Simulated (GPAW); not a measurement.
Input file:

```
from ase.dft.bandgap import bandgap
from ase.io import write
from ase.spacegroup import crystal
from ase.units import Bohr, GPa
from gpaw import GPAW, PW, setup_paths
from gpaw.elf import elf_from_dft_calculation

setup_paths.insert(0, '.')

# Re 4f
# C 2c
atoms = crystal(['Re', 'C'],
                basis=[[0.3333333333, 0.6666666667, 0.89165019],
                       [0.6666666667, 0.3333333333, 0.75]],
                spacegroup=194, setting=1,  # P6_3/mmc
                cellpar=[2.85577416, 2.85577416, 9.86285972, 90.0, 90.0, 120.0],
                primitive_cell=True)

calc = GPAW(mode=PW(680),
            xc='GGA_X_PW91+GGA_C_PW91',
            kpts={'size': (6, 6, 2), 'gamma': True},
            occupations={'name': 'fermi-dirac', 'width': 0.01},
            nbands=54,
            convergence={'density': 1e-05, 'energy': 1e-05},
            maxiter=150,
            txt='gpaw.txt')
atoms.calc = calc
energy = atoms.get_potential_energy()
forces = atoms.get_forces()
stress = atoms.get_stress()
calc.write('gs.gpw')
write('result.traj', atoms)
print(f'Energy: {energy:.6f} eV')
print('Forces (eV/A):')
print(forces.round(4))
print('Stress (GPa):', (stress / GPa).round(3))
print('Fermi level:', round(calc.get_fermi_level(), 4), 'eV')
print(f'Gap: {bandgap(calc)[0]:.4f} eV, direct: {bandgap(calc, direct=True)[0]:.4f} eV')

# fields on the real-space grid
write('density.cube', atoms, data=calc.get_pseudo_density() * Bohr**3)
write('potential.cube', atoms, data=calc.get_electrostatic_potential())
write('elf.cube', atoms, data=elf_from_dft_calculation(calc).data)
```

Command:

```sh
gpaw-setup -f GGA_X_PW91+GGA_C_PW91 C Re
OMP_NUM_THREADS=1 python run.py
```

Below, planes, directions and counts refer to the conventional cell (a = 2.86 Å, b = 2.86 Å, c = 9.86 Å, α = 90.00°, β = 90.00°, γ = 120.00°).

Space group P6₃/mmc; a structure from a database of computed crystals, not necessarily the ambient phase.

All numbers below come from GPAW 26.7.0, GPAW Kohn-Sham DFT of a periodic cell, PW91, PAW data sets made by gpaw-setup for the functional.

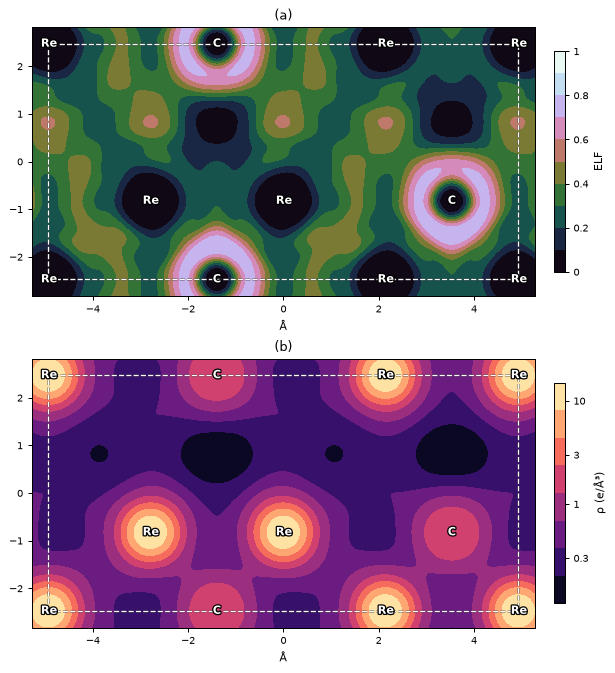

Re2C. (a) electron localisation function; (b) valence electron density on the (110) plane of the conventional cell.

The density is the valence pseudo-density of a PAW calculation; it isn't the true density close to the nuclei.

**Describe what can be read from this map.**

- Atoms in the plane: Re and C.
- Re–C (2.16 Å): ρ is about 0.72 e/Å³ halfway; the ELF peaks at about 0.80 in the valence shell of C, 0.7 Å from its nucleus, and is about 0.40 at the midpoint.
- Re–Re (2.70 Å): ρ at the midpoint is about 0.5 e/Å³; the ELF is about 0.50 at the midpoint.
- Between the atoms the lowest density in this plane is 0.11 e/Å³.

The GPAW run behind this (6 atoms in its input) needed 70 s of wall time on one thread of Arm Neoverse V1. The host was shared with other jobs, which can slow a run.
